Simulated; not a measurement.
# Rb_Al (+1) in a 80-atom cell of Al2O3 (R-3c), part 2 of 2

Wanted: the geometry of Rb_Al at charge +1 in Al2O3 (R-3c), and the states that it brings. We take a cell of 80 host atoms with 1 Al taken out and 1 Rb put in.

Plane-wave PAW DFT, PBEsol; relaxation and single points of a defect supercell at fixed charge in a uniform background.

So far: Set-up; Geometry, PBEsol.

### Step 2. Geometry, PBEsol (continued)

Level of this step: plane-wave PAW DFT, PBEsol; relaxation of all atoms of a defect supercell at fixed charge in a uniform background; PAW set soft_1.

The steps of the relaxation:

```tsv
step	energy less that of the first step (eV)	largest force component (eV/Å)
1	0.0000	8.1413
2	-5.7486	3.5016
3	-7.9519	1.0055
4	-8.4025	0.8150
5	-8.6615	0.4316
6	-8.5446	0.8303
7	-8.7317	0.2251
8	-8.6741	1.0787
9	-8.7365	0.0512
10	-8.7373	0.0318
11	-8.7375	0.0114
```

Relaxation steps 6, 8 were tried and not accepted.

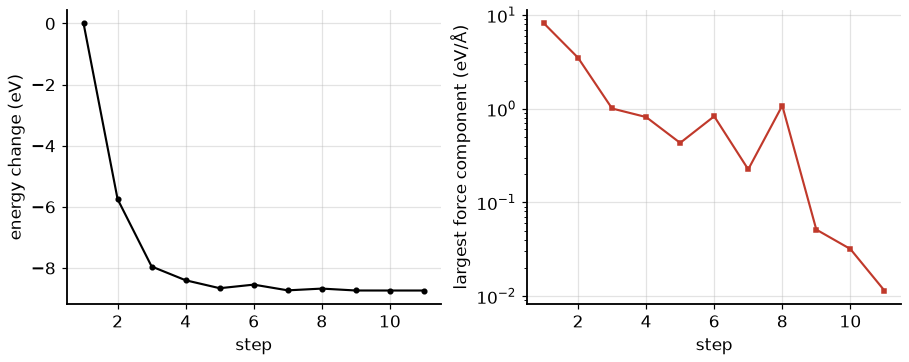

Energy and largest force along the relaxation.

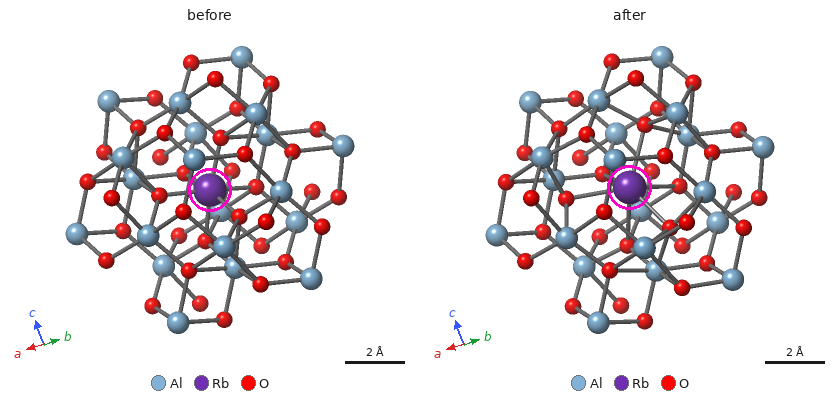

Before and after: the atoms that start within 5 Å of the centre. Rb2, which moves most, is ringed if it is among them.

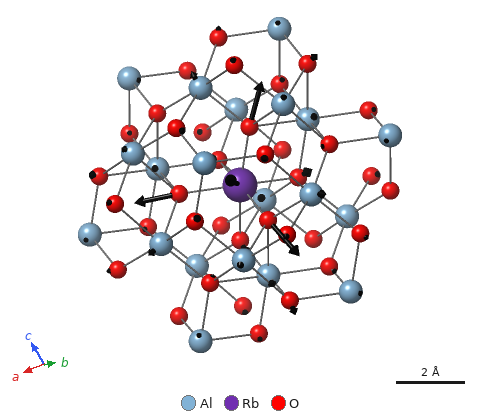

Displacements in the relaxation from the typed sites near the centre, exaggerated, the mean shift taken out; the longest in the cell stands for 0.53 Å.

The atoms that moved most (Å, from the sites as typed, ahead of the random displacement, the mean shift of all atoms taken out):

```tsv
atom	dx	dy	dz	length
Rb2	-0.032	0.051	0.528	0.531
O26	-0.227	0.476	0.018	0.528
O20	-0.255	-0.415	0.016	0.487
O49	0.473	-0.048	0.030	0.477
O25	-0.101	-0.055	-0.113	0.161
O47	0.001	0.115	-0.111	0.160
O18	0.084	-0.049	-0.091	0.133
Al21	-0.102	0.040	0.051	0.121
```

The largest force component ends at 0.0114 eV/Å, within the tolerance of 0.02 eV/Å. The energy fell by 8.74 eV, counted from the randomly displaced start.

Neighbours of Rb2 at the end:

```tsv
atom	distance (Å)
O26	2.154
O20	2.199
O49	2.199
O47	2.492
O25	2.495
O18	2.523
O38	2.878
O65	2.884
O57	2.939
```

### Step 3. Single point

The relaxed structure is kept and the sampling changed to a 2×2×2 shifted mesh. This run also reports how far each state near the gap is spread, and the spin density at the nuclei.

The sampling is now a 2×2×2 shifted mesh.

qp1_M1.point/input.yaml reads:

```yaml
crystal:
  checkpoint: "../qp1_M1.relax.run"
  host: checkpoint
total_charge: 1
basis:
  ecutwfc: 420
  xc_grid: 2
hamiltonian:
  xc: pbesol
  pseudopotentials: { kind: paw, paw: { folder: soft_1 }, xc_functional: pbe }
kpoints:
  mp_grid: { grid: [2, 2, 2], shift: [0.5, 0.5, 0.5] }
magnetization:
  spin_polarized: true
  initial_magnetization: 1
  spin_locking: { lock_magnetization: hard }
scf:
  occupations: { method: fermi_dirac, width: 0.01 }
  max_iter: 60
output:
  forces: true
  eigenvalues: true
  charged_corrections:
    epsilon: [3.29, 3.29, 3.26]
    static_epsilon: [9.66, 9.66, 11.75]
    defect_position: [0.426023, 0.426023, 0.426023]
  eigenstates: { localisation: true }
  populations: true
  efg: {}
  band_densities: [{ bands: [v1, v1] }, { bands: [c1, c1] }]
  write_density: true
  write_potential: true
  volumetric_format: npy
  elf: true
checkpoint:
  read: "../qp1_M1.relax.run"
  write: "../qp1_M1.point.run"
  compress: false
  write_wavefunctions: false
  write_every: 100000
```

Launch:

```console
> dft run input.yaml --threads 4 --pin off --max-ram 7536MiB --backend cpu --events-out ev --progress --plain --runs-dir out
```

Numbers of over 12 decimals in the logs are rounded to 6 here.

Log:

```text
[...]
crystal.checkpoint: the structure is that of <dir>, a `relax` run, at its step 11: its result, under pbesol at a charge of 1 e; 80 atoms read, 0 with a starting moment; crystal.structure_sha256 for this input is
Rb: output.efg is read without spin–orbit coupling, which moves field gradients at and beside such atoms by some per cent and up to a factor of two; PAW files take it under magnetization.noncollinear and magnetization.spin_orbit
[...]
Crystal: 80 atoms, lattice volume = 684.717 Å³
Basis set: ecut = 420 eV, 13355 PW (Γ), exchange–correlation on 144×144×144 points (8 copies of the dense FFT grid, shifted against one another)
Bands: 275, of which v1, the nominal top of the filled ones, is band 195 counted from 1 (194 counted from 0)
Symmetry: 1 space group operations
[...]
k-points: 4 of 8 (time reversal used)
[...]
Stability of the state it starts from, as read at its close in the collinear treatment: not read negative (Ritz values of 1 − χ₀K, real part plus size of imaginary part, from 0.48 to 0.97, by its mixing steps under no symmetry); [...]
Starting moments: Σ|m| = 1 μB on 80 of 80 sites; this step starts from the density that it was given
[...]
iter 1 solved again at ethr=1.90e-5 eV; its pass at ethr=3.10e-3 eV (dr2=7.40e-2 eV) is discarded
[...]
SCF iter  13: F=-46519.486109 eV  HF=-46519.486109 eV  |F-HF|=7.08e-9  |Δ(HF+E_count)|=   2.94e-9  Δρ=8.46e-7 (↑8.46e-7 ↓4.79e-7)  dr2=8.52e-9  dr2_m=1.07e-9  M=1.000 μB ∫|m|=2.484 μB  ethr=2.47e-12  ⟨swp⟩=7.1  Hψ=10928  notcnv=0
SCF 1 converged in 13 iterations: F = -46519.486109 eV  dr2 = 8.52e-9
[...]
SCF converged after 13 iterations
[...]
Magnetization: 1.0000 μB (195.0000 up, 194.0000 down)
Absolute magnetization: 2.4838 μB (∫|ρ↑−ρ↓|, with the PAW one-centre terms)
[...]
Per-site moments (μB) at R_I (Å): [(-0.000409576, 0.782381), (0.062897, 0.888576), (-2.3144377589884815e-5, 0.765437), [... 77 left out ...]
Free energy (F): -46519.486109 eV
[...]
Internal energy: -46519.486109 eV  (E = F + TS)
E sigma→0 (E₀):  -46519.486109 eV
Entropy (-TS):   -0.000000 eV (-0.000 meV/atom)
Fermi energy:    8.042280 (↑ 8.119213, ↓ 8.039888) eV
[...]
--- Forces (eV/Å), atoms counted from 1 ---
  atom   1  Al     0.05087344    -0.07196840     0.04854751
  atom   2  Rb     0.11444803    -0.23467684    -0.16861537
  [... 15 atoms left out ...]
  atom  18  O     -0.05391692    -0.01098110    -0.04743225
  [... 1 atom left out ...]
  atom  20  O     -0.04972638     0.05745333     0.03262825
  [... 4 atoms left out ...]
  atom  25  O      0.00851722     0.05809943    -0.04635017
  atom  26  O      0.01676158     0.01625260     0.08139268
  [... 6 atoms left out ...]
  atom  33  Al    -0.08819206    -0.02783452     0.00841948
  [... 13 atoms left out ...]
  atom  47  O      0.01057623    -0.00513267    -0.03230766
  [... 1 atom left out ...]
  atom  49  O      0.00386228     0.02350934     0.03213080
  [... 3 atoms left out ...]
  atom  53  Al    -0.02722456    -0.07533344    -0.08810246
  [... 27 atoms left out ...]
  max |Σ_I F_I| component: 4.03e-5 eV/Å
--- PAW observables at the nuclei: V_zz in 10²¹ V/m², potentials from the cell's mean, atoms counted from 1 ---
  atom   1  Al V_zz =    +0.422156   η = 0.0124   by run symmetry: allowed
            electrostatic potential = -1232.102470 V   contact ρ = 10081.420010 e/Å³   contact ρ_s (e/Å³): all electrons -0.020103, valence -0.020451
  atom   2  Rb V_zz =   +20.470156   η = 0.9673   by run symmetry: allowed
[...]
atom  18  O  V_zz =    +2.557752   η = 0.9810   by run symmetry: allowed
[...]
atom  20  O  V_zz =    +8.506505   η = 0.4541   by run symmetry: allowed
[...]
atom  25  O  V_zz =    +2.810582   η = 0.7950   by run symmetry: allowed
[...]
atom  26  O  V_zz =   +10.036441   η = 0.3864   by run symmetry: allowed
[...]
atom  33  Al V_zz =    +0.948286   η = 0.4160   by run symmetry: allowed
[...]
atom  47  O  V_zz =    +2.663065   η = 0.5611   by run symmetry: allowed
[...]
atom  49  O  V_zz =    +8.141481   η = 0.4688   by run symmetry: allowed
[...]
atom  53  Al V_zz =    +0.916936   η = 0.4020   by run symmetry: allowed
[...]
F Makov-Payne    = n/a  (the rows are of the electrons' constant alone; dft place-levels tells what screens the charge)
[...]
--- Band table (eV; the first three rows and the last of 8) ---
[...]
[... further k-points left out ...]
--- Löwdin populations: 80 sites ---
  site symbol       q [e]    m [muB]
     0     Al      1.7719    -0.0023
     1     Rb      7.7264     0.0693
  [... 15 atoms left out ...]
    17      O      6.7665    -0.0786
  [... 1 atom left out ...]
    19      O      6.6344     0.4430
  [... 4 atoms left out ...]
    24      O      6.7693     0.1174
    25      O      6.6198    -0.3822
  [... 6 atoms left out ...]
    32     Al      1.7586    -0.0096
  [... 13 atoms left out ...]
    46      O      6.7688     0.1196
  [... 1 atom left out ...]
    48      O      6.6395     0.4316
  [... 3 atoms left out ...]
    52     Al      1.7572    -0.0059
  [... 27 atoms left out ...]
  spilling = 0.007879 (of n_electrons = 389.000000)
--- Band densities, each state counted as filled ---
  window                                       electrons  max residual (eV)  cut levels
  bands: [v1, v1]                    1.000000 + 1.000000             5.3e-5           0
  bands: [c1, c1]                    1.000000 + 1.000000             7.1e-5           0
```

Run time: 2.5 min. Hardware: 4 threads of Arm Neoverse V2, shared host; peak memory 4 GiB; 9.2 min of CPU time.

The column dr2 measures how far the density is from self-consistency, as an energy; F and HF (Harris–Foulkes) agree once it is small.

Under PBEsol at a 2×2×2 shifted mesh the largest force component on this structure is 0.23 eV/Å, so it isn't at rest in these settings.

States next to the filling edge at the first k-point, on the run's own zero (eigenstates.tsv). The participation number counts the atoms that a state is spread over, of 80; bands count from 0.

```tsv
spin	band	energy (eV)	occupation	participation	largest share on	share
down	188	7.467	1.00	36.0	O58	0.06
down	189	7.546	1.00	31.0	O6	0.08
down	190	7.565	1.00	35.2	O9	0.07
down	191	7.726	1.00	21.5	O18	0.15
down	192	7.800	1.00	13.9	O47	0.18
down	193	7.885	1.00	10.1	O25	0.21
down	194	8.344	0.00	11.4	O49	0.16
down	195	8.585	0.00	7.3	O20	0.23
down	196	14.166	0.00	77.2	O38	0.02
down	197	15.623	0.00	77.2	O29	0.02
down	198	16.497	0.00	56.2	O29	0.04
up	189	7.473	1.00	39.9	O58	0.06
up	190	7.538	1.00	38.7	O9	0.05
up	191	7.625	1.00	38.4	O10	0.06
up	192	7.715	1.00	15.3	O47	0.20
up	193	7.828	1.00	8.2	O18	0.29
up	194	7.904	1.00	15.4	O47	0.14
up	195	8.488	0.00	5.1	O26	0.38
up	196	14.156	0.00	77.3	O38	0.02
up	197	15.613	0.00	77.2	O29	0.02
up	198	16.488	0.00	55.7	Rb2	0.04
up	199	16.622	0.00	43.5	Rb2	0.06
```

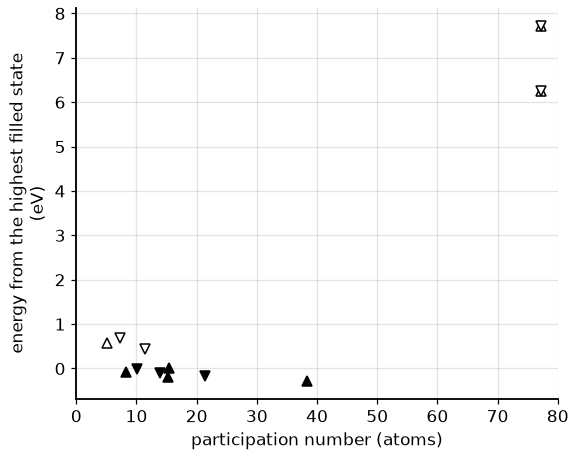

States next to the filling edge at the first k-point: energy against spread. Filled marks are occupied, open marks empty; triangles up and down are the spins.

Under PBEsol at the first k-point of a 2×2×2 shifted mesh, the highest filled state is spin up, spread over 15 of 80 atoms, and the lowest empty one, 0.44 eV above it, is spin down, spread over 11 of 80 atoms.

Valence electrons by atom (Löwdin), nearest atoms first, with the excess over far atoms of the same element, which can also hold differences between inequivalent host sites (the log counts sites from 0):

```tsv
atom	distance from the centre (Å)	electrons	excess
Rb2	0.53	7.726	-
O18	2.10	6.766	-0.002
O25	2.12	6.769	0.001
O47	2.13	6.769	0.001
O20	2.31	6.634	-0.134
O49	2.31	6.639	-0.129
O26	2.35	6.620	-0.148
Al1	2.56	1.772	0.038
```

The largest moments in the atoms' spheres: O20 0.37, O49 0.36, O26 -0.32, O76 0.16, O80 0.15, O79 -0.14 μB.

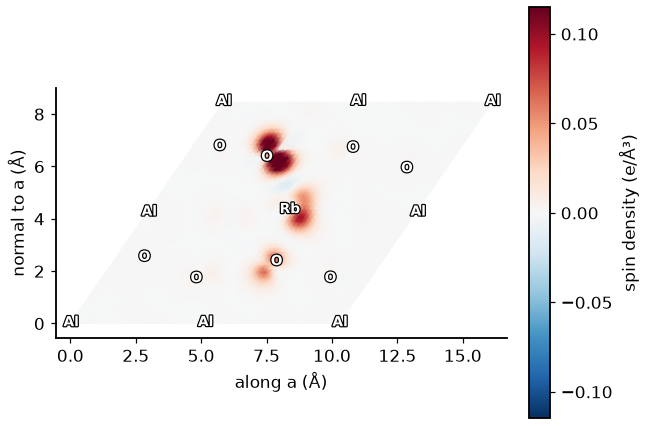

Spin density in the ac plane at fractional y = 0.426, through the centre, with atoms of Rb and O and Al within 0.45 Å of it.

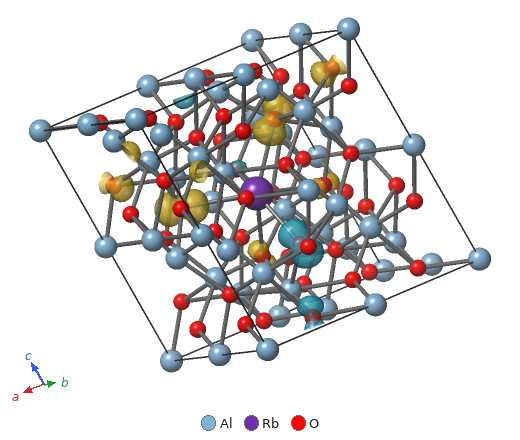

Surfaces of spin density = ±0.12 e/Å³, which hold about 50 % of the integral of its size. The two colours are the two signs. Bonds to atoms that aren't drawn are left out.

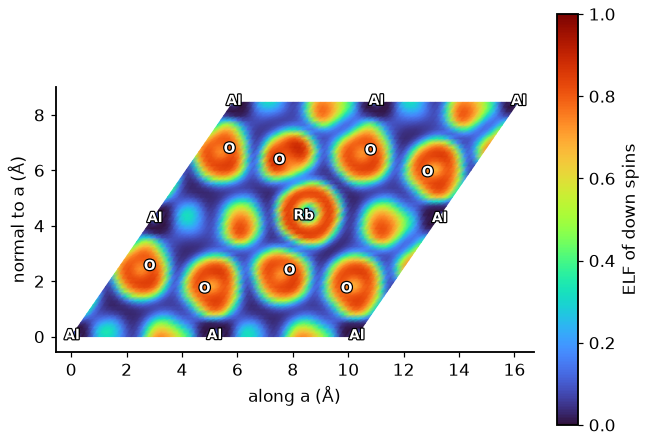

ELF of down spins in the ac plane at fractional y = 0.426, through the centre, with atoms of Rb and O and Al within 0.45 Å of it. It is the smooth field of the valence electrons, not physical close to the nuclei.

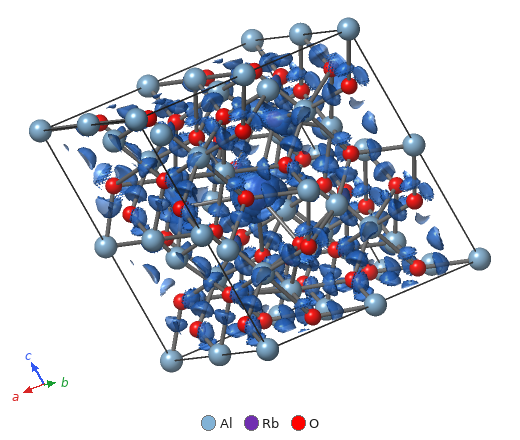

Surface of ELF of down spins = 0.83. Bonds to atoms that aren't drawn are left out.

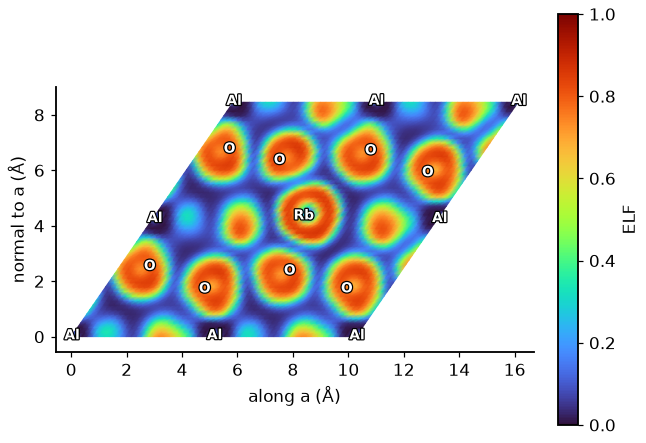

ELF in the ac plane at fractional y = 0.426, through the centre, with atoms of Rb and O and Al within 0.45 Å of it. It is the smooth field of the valence electrons, not physical close to the nuclei.

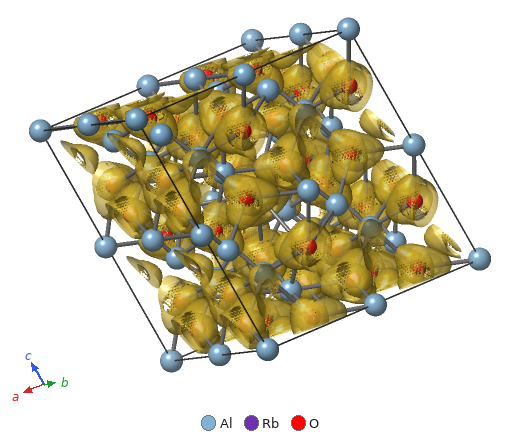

Surface of ELF = 0.8. Bonds to atoms that aren't drawn are left out.

From the caveats of place-levels on the PBEsol run of this state at a 2×2×2 shifted mesh, each cut to its opening words:

- charge +1 (1 μB): it parts from the run at its places by a charge that spreads by about 2 Å along one vector (1.4 Å or more is wide), by its potential at epsilon [3.29, 3.29, [...]
- charge +1 (1 μB): its alignment with the host at atomic sites is doubtful: the mean over the far sites moves by -0.0820 eV from their farther parts to their nearer, more than [...]
- charge +1 (1 μB): the far atoms show a dipole or second moment of the defect's charge, for which the correction takes or leaves out 0.222 eV: further moments aren't read, and [...]
- charge +1 (1 μB): its displacements don't fall off away from the defect: farther atoms stand 0.021 Å off the host's places

### Step 4. Outcome

| Quantity | Value |
| --- | --- |
| charge | +1 |
| total moment | 1.00 μB, locked in the input |
| energy gained in the first finished relaxation of this state as set up | 8.74 eV, from the randomly displaced start |
| largest displacement from the ideal sites | 0.53 Å |
| neighbours of Rb2 | O 2.15, O 2.20, O 2.20, O 2.49, O 2.49, O 2.52 Å |
| correction by place-levels, image charge and alignment (PBEsol) | 0.35 eV |
| move of Rb2 off its site | 0.53 Å |
| highest filled state at the first k-point | spin up, spread over 15 of 80 atoms |
| lowest empty state at the first k-point | 0.44 eV above it, spin down, spread over 11 of 80 atoms |
| largest moment in an atom's sphere | 0.37 μB on O20; 1 other comes within a tenth of that |

What this shows: At charge +1 the cell relaxes by 8.74 eV from its start (a figure that depends in part on that start) in its first finished relaxation; after the last one (PBEsol) atoms stand up to 0.53 Å from the ideal sites; at the first k-point the highest filled state is spread over 15 of 80 atoms and the lowest empty one lies 0.44 eV above it. place-levels (PBEsol) holds charge +1 at 1 μB (lowest) and 3 μB (0.08 eV over the lowest), and puts (+1/0) at 0.37 eV above the valence top, with a gap of 6.04 eV. The energy fell by 8.738 eV from the randomly displaced start; against the sites as typed, Rb2 ends farthest off, by 0.53 Å, once the mean shift is taken out. Against a neutral run at the same places, place-levels reads the difference in charge as wide (2.05 Å where it is widest against the cell, wide from 1.36 Å); the carrier so read can be that of either run. Keep in mind: PBEsol makes the gap too small and tends to spread out bound carriers; force components of up to 0.23 eV/Å remain in a run at the final settings.

[Logs are printed without paths, hosts, clocks, repeated set-up lines and the standing remarks that a program may print on its own settings, such as how far it seeks lower states.]

[Hosts, paths, dates, database ids (printed as entryN), source tags and the programs' standing remarks are cut or masked in the printed files.]

[A defect's name tells the site on which it was built; relaxed atoms can leave that site.]

[For some hosts the program warned that the k-mesh of the response run may be too coarse for force constants and the static dielectric constant; such warnings are not shown here.]
